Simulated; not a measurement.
# Mo on the Si site in Si₃N₄: how the atoms around it move

Mo on the Si site in Si₃N₄, a crystal with space group P6₃/m: charge state +1, in a supercell of 126 atoms whose total spin moment was set to 1 μB. The atoms were relaxed with PBEsol.

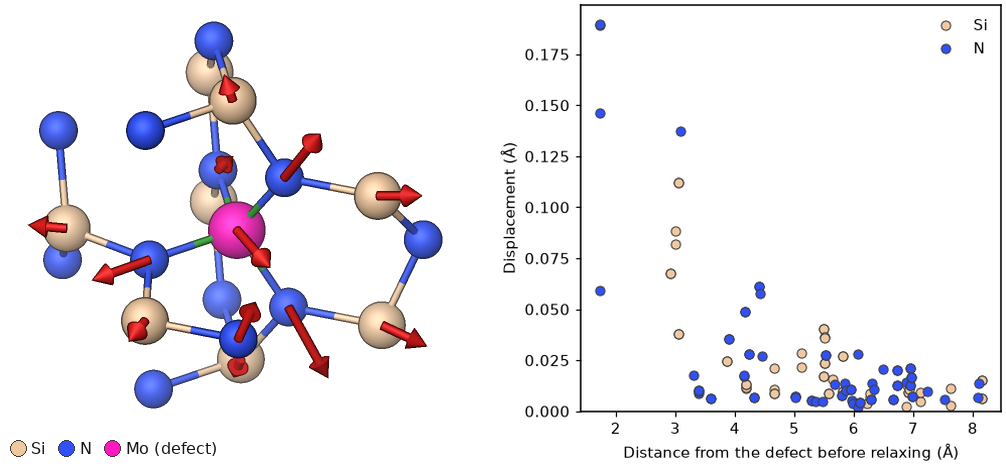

Left: the surroundings of the defect before relaxing, with arrows 8 times as long as the displacements. Right: how far each other atom moves.

The nearest neighbours of the Mo atom are four N. Their distance from it grows from 1.74 to 1.89 Å on average. They don't all do so alike: afterwards they lie between 1.87 and 1.93 Å away. Mo itself leaves the site's centre by 0.16 Å. The largest displacement of another atom is 0.19 Å; beyond 4.4 Å, half the shortest distance between a defect and its periodic image, no atom moves by more than 0.07 Å.

Cost of the run (relaxation of atoms, PBEsol, spin-polarised, Si53MoN72, 126 atoms, charge +1, k-mesh 1×1×1, cutoff 420 eV): 8.6 min of wall time on 4 threads of Intel Xeon Platinum 8259CL at 2.50GHz (Skylake/Cascade Lake), shared host.
